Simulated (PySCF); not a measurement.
**C2H6S (SMILES CSC) at HF/3-21G**

What is the vertical singlet–triplet gap of C2H6S at HF/3-21G? 

Program for the calculation: PySCF 2.14.0.

4 further runs of the same task are left out: 4 set aside as unsound or not needed.

**Measured values to compare with.**

NIST CCCBDB quotes, for the gas: dipole moment 1.5 D.

The results are compared with them further down.

### Step 1. Starting point

The species is C2H6S (9 atoms), meant as a singlet with charge 0. SMILES: `CSC`. The coordinates come from a PBE0-D4/def2-TZVP relaxation.

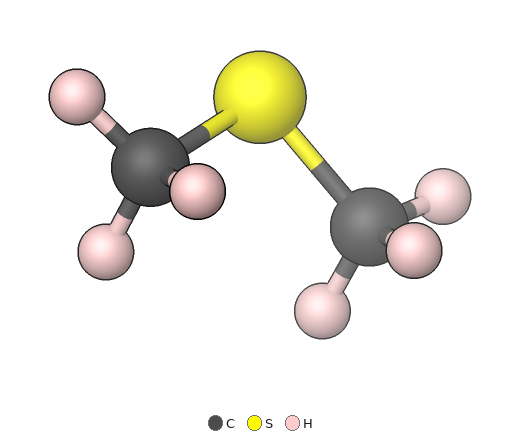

Viewed from a chosen angle; carbon dark grey, sulfur yellow, hydrogen pink.

### Step 2. The energy at HF/3-21G

The input, input.py:

```python
from pyscf import gto

molecule = gto.M(
    atom='''
C       -0.474900       1.046900      -0.732500
S        0.826500      -0.185400      -0.836000
C        0.522600      -1.063400       0.700100
H       -1.461300       0.579200      -0.706700
H       -0.404700       1.666000      -1.627400
H       -0.347400       1.684100       0.145100
H       -0.474300      -1.508800       0.710500
H        1.262800      -1.861300       0.767400
H        0.639300      -0.403800       1.562500
''',
    verbose=3,
    max_memory=1860,
    charge=0,
    spin=0,
    basis='3-21g',
)

mf = molecule.RHF()
mf.conv_tol = 1e-10
mf.kernel()
if not mf.converged:
    mf = mf.newton().run(mf.mo_coeff, mf.mo_occ)

energy = mf.e_tot
print('E = %.10f Eh' % energy)
```

Command:

```console
$ OMP_NUM_THREADS=1 python input.py
```

The program printed:

```text
converged SCF energy = -474.342499333754
E = -474.3424993338 Eh
```

Wall time 0.78 s (1 thread of Arm Neoverse V1, shared host); peak memory 0.12 GiB.

### Step 3. The triplet, same level

The input, input.py:

```python
from pyscf import gto, scf

mol = gto.M(
    atom=[
    ('C', (-0.474900, 1.046900, -0.732500)),
    ('S', (0.826500, -0.185400, -0.836000)),
    ('C', (0.522600, -1.063400, 0.700100)),
    ('H', (-1.461300, 0.579200, -0.706700)),
    ('H', (-0.404700, 1.666000, -1.627400)),
    ('H', (-0.347400, 1.684100, 0.145100)),
    ('H', (-0.474300, -1.508800, 0.710500)),
    ('H', (1.262800, -1.861300, 0.767400)),
    ('H', (0.639300, -0.403800, 1.562500)),
],
    charge=0,
    basis='3-21g',
    spin=2,
    verbose=4,
    max_memory=1860,
)

mf = scf.UHF(mol)
mf.conv_tol = 1e-10
mf.kernel()
if not mf.converged:
    mf = mf.newton().run(mf.mo_coeff, mf.mo_occ)

e_final = mf.e_tot
print('E = %.10f Eh' % e_final)
```

Command:

```console
$ OMP_NUM_THREADS=1 python input.py
```

The program printed:

```text
PySCF version 2.14.0

[... 44 lines left out ...]
WARN: HOMO 0.108687098769026 >= LUMO -0.249533551806473
[... 62 lines left out ...]
converged SCF energy = -474.117001184664  <S^2> = 2.0127062  2S+1 = 3.0084589
E = -474.1170011847 Eh
```

Run time: 0.74 s. Hardware: 1 thread of Arm Neoverse V1, shared host; peak memory 0.1 GiB.

### Step 4. Summary of results

At HF/3-21G:

| quantity | value |
| --- | --- |
| singlet: total energy | -474.34250 Eh |
| singlet: dipole moment | 1.91 D |
| singlet: HOMO energy | -9.21 eV |
| singlet: LUMO energy | 5.92 eV |
| singlet: HOMO–LUMO gap | 15.13 eV |
| triplet: total energy | -474.11700 Eh |
| triplet: dipole moment | 1.41 D |
| triplet: HOMO energy (highest over α and β) | -2.61 eV |
| triplet: LUMO energy (lowest over α and β) | 0.27 eV |
| triplet: ⟨S²⟩ | 2.013 |
| vertical energy of the triplet above the singlet | 6.136 eV |

At this shape the triplet lies 6.14 eV (142 kcal/mol) above the singlet. At HF/3-21G: The measured dipole moment is 1.50 D (NIST CCCBDB); the computed value is 0.41 D (27 %) too high.
